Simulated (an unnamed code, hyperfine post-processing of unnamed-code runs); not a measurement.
# Fermi-contact shifts in MgCr2O4

How far does Cr shift the 25Mg and 17O resonances of MgCr2O4 at 340 K?

**The experiment to be reproduced.** 25Mg shift 2862 ppm at 320 K, Weiss constant -456.7 K and effective moment 4.25 μB, in “A systematic study of 25Mg NMR in paramagnetic transition metal oxides: applications to Mg-ion battery materials” (2017; doi:10.1039/c6cp06338a). Weiss constant -433 K, in “A systematic study of 25Mg NMR in paramagnetic transition metal oxides: applications to Mg-ion battery materials” (2017; doi:10.1039/c6cp06338a), quoting earlier work.

Main program and level: unnamed code; DFT, PBEsol+U, plane-wave PAW, default files (PAW set soft_2), collinear spin, scalar-relativistic.

Most raw output is cut from this account.

In doubt: where a d or f shell is part filled, a hybrid can land on a higher state (unnamed code), so the values of those runs are not to be relied on.

### Step 1. Starting point

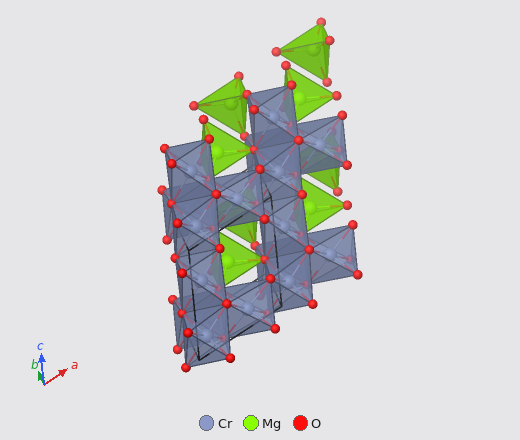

The starting structure, seen slightly off an axis (chromium light blue, magnesium green, oxygen red). 2×1×2 cells are drawn. Some periodic images of atoms are drawn too.

The cell is an entry of the Crystallography Open Database. The atoms were relaxed beforehand at this level of theory at fixed cell, with all moments parallel.

### Step 2. The ferromagnetic state

The hyperfine field is read from the state with all Cr moments parallel, which stands for the saturated paramagnet. A Hubbard U holds the open shell closer to the ion than the plain functional does, which changes how much spin reaches the ligands.

input.yaml

```yaml
crystal:
  lattice:
    - [0.0, 4.1644, 4.1644]
    - [4.1644, 0.0, 4.1644]
    - [4.1644, 4.1644, 0.0]
  atoms:
    - { symbol: Cr, position: [0.125, 0.625, 0.125], spin: 3.0 }
    - { symbol: Cr, position: [0.125, 0.125, 0.625], spin: 3.0 }
    - { symbol: Cr, position: [0.625, 0.125, 0.125], spin: 3.0 }
    - { symbol: Cr, position: [0.125, 0.125, 0.125], spin: 3.0 }
    - { symbol: Mg, position: [0.75, 0.75, 0.75] }
    - { symbol: Mg, position: [0.5, 0.5, 0.5] }
    - { symbol: O, position: [0.886285, 0.886285, 0.341145] }
    - { symbol: O, position: [0.363715, 0.908855, 0.363715] }
    - { symbol: O, position: [0.886285, 0.886285, 0.886285] }
    - { symbol: O, position: [0.908855, 0.363715, 0.363715] }
    - { symbol: O, position: [0.886285, 0.341145, 0.886285] }
    - { symbol: O, position: [0.363715, 0.363715, 0.908855] }
    - { symbol: O, position: [0.341145, 0.886285, 0.886285] }
    - { symbol: O, position: [0.363715, 0.363715, 0.363715] }
magnetization:
  spin_polarized: true
kpoints:
  mp_grid: { grid: [5, 5, 5] }
scf:
  lower_state_search: "off"
  occupations: { method: fermi_dirac, width: 0.02 }
hamiltonian:
  xc: pbesol
  hubbard: [{ species: Cr, l: d, u_eff: 3.7 }]
output:
  efg:
    contact_densities: true
    quadrupole_moments_barn: { Cr: -0.15, Mg: 0.1994, O: -0.02558 }
  forces: false
  write_density: true
  write_potential: true
  elf: true
  volumetric_format: npy
```

The run is started by

```sh
dft run input.yaml --threads 4 --pin off --max-ram 8192MiB --backend cpu --events-out ev --progress --plain --runs-dir out
```

Wall time 14 s (4 threads of Intel Xeon at 2.80GHz (Skylake/Cascade Lake), shared host); peak memory 0.79 GiB.

The cell holds 12.00 μB on 4 Cr, so S = 1.50. The contact field is B = (2μ₀/3) μB ρ_s, 7.769 T for 1 e/Å³, and A_iso = γB/(2πS) sums over all ions. The valence part leaves out the polarisation of the shells that the files keep in the core (H has none; for Li and Na most or all inner electrons count as valence):

```
site  atom  atoms in cell                       links to Cr  field (T)  valence part (T)  A_iso (MHz)
  Mg     5              2  12 Cr through links of 121° (12)       2.18              2.19        -3.79
   O     7              8          bonded to 3 Cr at 1.99 Å      -2.18             -2.57         8.39
```

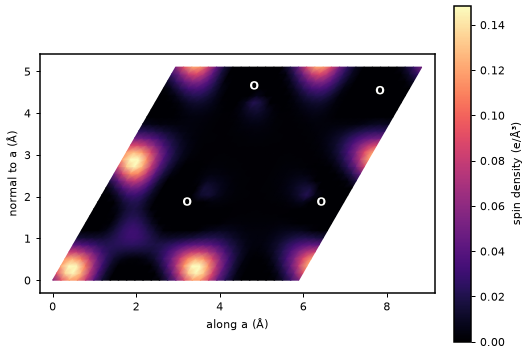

Spin density in the ac plane at fractional y = 0.341, with atoms of O within 0.2 Å of it.

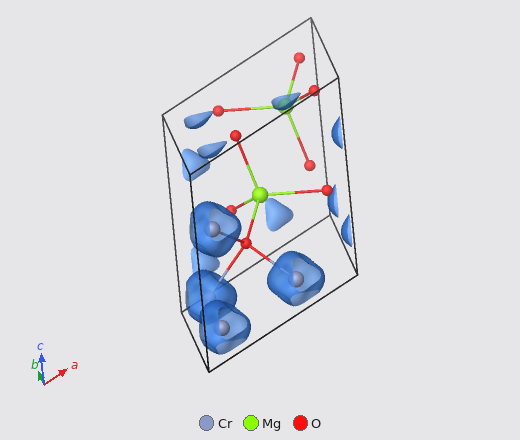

Surface of spin density = 0.38 e/Å³, which holds about 70 % of the integral of its size. Bonds to atoms that aren't drawn are left out.

### Step 3. Reversing single moments

Above the ordering point the moments are not free: their couplings set the Weiss constant, which scales every shift. Reversing one ion measures these couplings, and shows at once how much of each shift that ion sends.

Changes to input.yaml since step 2:

```diff
@@ -6,6 +6,6 @@
   atoms:
-    - { symbol: Cr, position: [0.125, 0.625, 0.125], spin: 3.0 }
-    - { symbol: Cr, position: [0.125, 0.125, 0.625], spin: 3.0 }
-    - { symbol: Cr, position: [0.625, 0.125, 0.125], spin: 3.0 }
-    - { symbol: Cr, position: [0.125, 0.125, 0.125], spin: 3.0 }
+    - { symbol: Cr, position: [0.125, 0.625, 0.125], spin: -2.5 }
+    - { symbol: Cr, position: [0.125, 0.125, 0.625], spin: 2.5 }
+    - { symbol: Cr, position: [0.625, 0.125, 0.125], spin: 2.5 }
+    - { symbol: Cr, position: [0.125, 0.125, 0.125], spin: 2.5 }
     - { symbol: Mg, position: [0.75, 0.75, 0.75] }
@@ -35,5 +35 @@
   forces: false
-  write_density: true
-  write_potential: true
-  elf: true
-  volumetric_format: npy
```

Elapsed: 30 s, on 4 threads; peak memory 0.92 GiB.

The parallel state has -21710.0925 eV at zero smearing. Each flip reverses one ion with all its periodic images. It gives an energy and, by half the change of the contact field, the share of that set of ions in each shift at 340 K (ppm; atoms of one site can get unlike shares):

```
atom reversed  energy (eV)  change (meV)   Mg           O
          Cr1  -21710.1266         -34.1  767  -999 / -55
```

In mean-field theory Θ = ΔE (S + 1) / (6 S k_B): Θ = -110 K. Couplings between an ion and its own images are missing, but in this cell they lie beyond the nearest magnetic neighbours. The measured Θ = -456.7 K is used for the shifts.

### Step 4. Cost against result

Spin transfer to the ligands hangs on how far the functional delocalises the open shell, so other levels show how much the fields depend on it.

Contact fields (T) with all moments parallel; times on 4 threads of Intel Xeon at 2.80GHz (Skylake/Cascade Lake), shared host. HSE06 ran on a 4×4×4 mesh, against 5×5×5 for the first row.

```
              level  moment (μB)     time    Mg      O
PBEsol +U Cr 3.7 eV        12.00     14 s  2.18  -2.18
PBEsol +U Cr 4.5 eV        12.00     17 s  2.06  -2.44
PBEsol +U Cr 2.5 eV        12.00     15 s  2.38  -1.80
   HSE06 (in doubt)        12.00  1.7 min  1.93  -1.27
```

### Step 5. Shifts at temperature

The shift is δ = B · g μB (S + 1) / (3 k_B (T − Θ)) with g = 2; at 340 K and Θ = -457 K one tesla gives 1405 ppm. The anisotropy is a sum over point dipoles on the Cr ions, scaled alike; on atoms bound to Cr, spin in their own p shell adds an anisotropy that this leaves out.

```
site  nucleus  δ_iso (ppm)  with Θ = 0  with the calculated Θ  reduced anisotropy (ppm)  asymmetry
  Mg     25Mg         3060        7180                   5430                       0.0       0.00
   O      17O        -3060       -7170                  -5420                      -234       0.00
```

The reduced anisotropy is δ_zz − δ_iso, with zz the principal value farthest from δ_iso.

### Step 6. A run that failed

One trial run was spoilt on purpose (a misspelt key).

Changes to input.yaml since step 3:

```diff
@@ -6,6 +6,6 @@
   atoms:
-    - { symbol: Cr, position: [0.125, 0.625, 0.125], spin: -2.5 }
-    - { symbol: Cr, position: [0.125, 0.125, 0.625], spin: 2.5 }
-    - { symbol: Cr, position: [0.625, 0.125, 0.125], spin: 2.5 }
-    - { symbol: Cr, position: [0.125, 0.125, 0.125], spin: 2.5 }
+    - { symbol: Cr, position: [0.125, 0.625, 0.125], spin: 3.0 }
+    - { symbol: Cr, position: [0.125, 0.125, 0.625], spin: 3.0 }
+    - { symbol: Cr, position: [0.625, 0.125, 0.125], spin: 3.0 }
+    - { symbol: Cr, position: [0.125, 0.125, 0.125], spin: 3.0 }
     - { symbol: Mg, position: [0.75, 0.75, 0.75] }
@@ -25,4 +25,5 @@
 scf:
-  lower_state_search: "off"
+  lower_state_searc: "off"
   occupations: { method: fermi_dirac, width: 0.02 }
+  max_iter: 50
 hamiltonian:
@@ -34,2 +35,2 @@
     quadrupole_moments_barn: { Cr: -0.15, Mg: 0.1994, O: -0.02558 }
-  forces: false
+  forces: true
```

It took 0.06 s on 4 threads; peak memory 0.042 GiB.

The program refused it. It gives no fields.

### Step 7. Against experiment

```
                        quantity  T (K)  measured  calculated
                25Mg shift (ppm)    320      2862        3140
              Weiss constant (K)      -    -456.7        -110
effective moment (μB, spin only)      -      4.25        3.87
              Weiss constant (K)      -      -433        -110
```

Shifts are scaled to the temperature of each measurement with the measured Θ. Measured shifts also hold the orbital part, which is left out here.

### Step 8. What came out

```json
{
 "spin of Cr": "1.50",
 "Weiss constant, mean field (rough, not used)": "-110 K",
 "25Mg contact shift at 340 K, Θ = -456.7 K": "3060 ppm",
 "17O contact shift at 340 K, Θ = -456.7 K": "-3060 ppm"
}
```

**Reading.** At 340 K the Cr moments shift 25Mg on Mg by 3060 ppm and 17O on O by -3060 ppm, scaled with the measured Θ. The measured effective moment, which comes from the same fit as the measured Θ, would scale all shifts by 1.20 more. Verdict, on shifts over 150 ppm: 25Mg is off by +10 %. The calculated Θ is 347 K off the measured one, which scales the shifts. Over the levels shown that keep the moment and carry no mark, the field at Mg runs from 2.06 T (PBEsol +U Cr 4.5 eV) to 2.38 T (PBEsol +U Cr 2.5 eV). All this holds only well above the ordering temperature and the strongest exchange, neither of which is computed. The orbital (chemical) shift and the pseudocontact shift from g anisotropy are not included. For anions bound to the magnetic ion the point-dipole anisotropy lacks the spin in their own p orbitals, and their lines are broad and relax fast. The dipole sum is for a spherical crystallite; bulk susceptibility, which broadens real lines, and quadrupolar couplings are left out.

[Logs are printed without paths, hosts, clocks, repeated set-up lines and the standing remarks that a program may print on its own settings, such as how far it seeks lower states.]

[Hosts, paths, dates, database ids (printed as entryN), source tags and the programs' standing remarks are cut or masked in the printed files.]
